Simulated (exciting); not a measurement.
TaN

```xyz
2
Lattice="2.9380 0.0000 0.0000 -1.4690 2.5444 0.0000 0.0000 0.0000 2.8830" Properties=species:S:1:pos:R:3 pbc="T T T"
Ta    0.0000    0.0000    1.4415
N     1.4690    0.8481    0.0000
```

Space group P-6m2.

All numbers below come from Kohn-Sham DFT of a periodic cell, PBEsol, all-electron LAPW+lo, shipped species files in exciting.

The calculation treats all electrons.

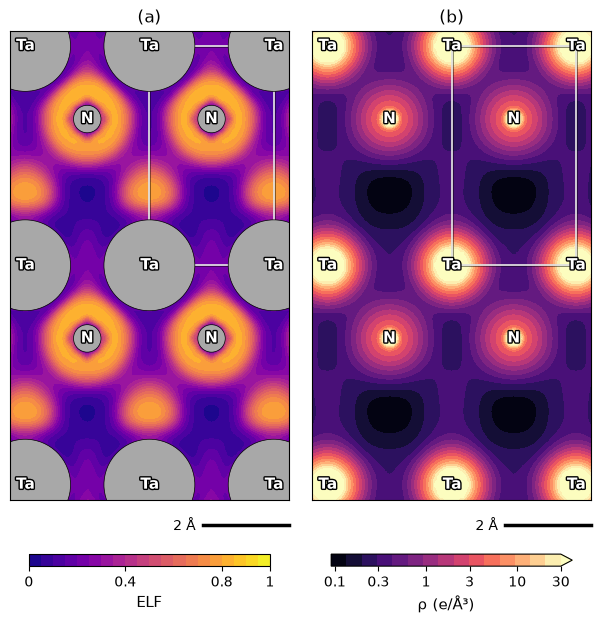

Figure 1. (a) ELF; (b) total electron density on the (110) plane of the conventional cell. Grey discs cover the atomic cores in the ELF map.

Question: What do the fields say about this system?

Answer: Atoms in the plane: Ta and N. Ta–N (2.23 Å): the density is about 0.56 e/Å³ at the midpoint; the ELF peaks at about 0.85 in the valence shell of N, 0.6 Å from its nucleus, and is about 0.20 at the midpoint (no localised pair shows between them). Ta–Ta (2.88 Å): the density is about 0.3 e/Å³ at the midpoint; the ELF is about 0.25 at the midpoint: no shared electron pair shows on this line. Between the atoms the lowest density in this plane is 0.09 e/Å³. The ELF has a maximum of about 0.80 in the space between the atoms, on no atom or two-centre bond.

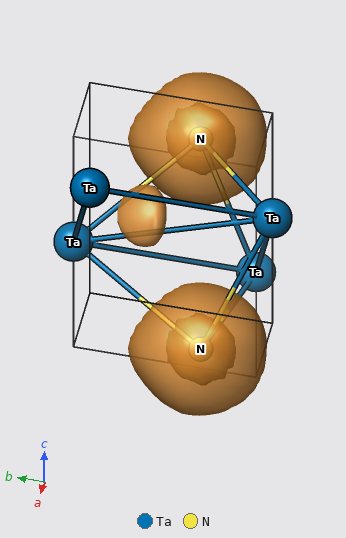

Figure 2. Isosurface of the electron localisation function at 0.65 (orange), seen at an oblique angle. Core shells and regions of very low density are left out. Sticks mark near contacts.

Question: Identify the bonds, lone pairs and shells in this picture.

Answer: The ELF exceeds this value in one region wrapped around N (its valence shell) and one pocket between the atoms, centred on no nucleus (multi-centre or interstitial), counted in one cell of 2 atoms. Any copies at cell faces, edges or corners count once.

Timing: the PBEsol single point behind this (2 atoms in its input) needed 64 s of wall time on one thread of Intel Xeon Platinum 8559C (Emerald Rapids). Launch command: `OMP_NUM_THREADS=1 exciting_smp`. The host was shared with other jobs.
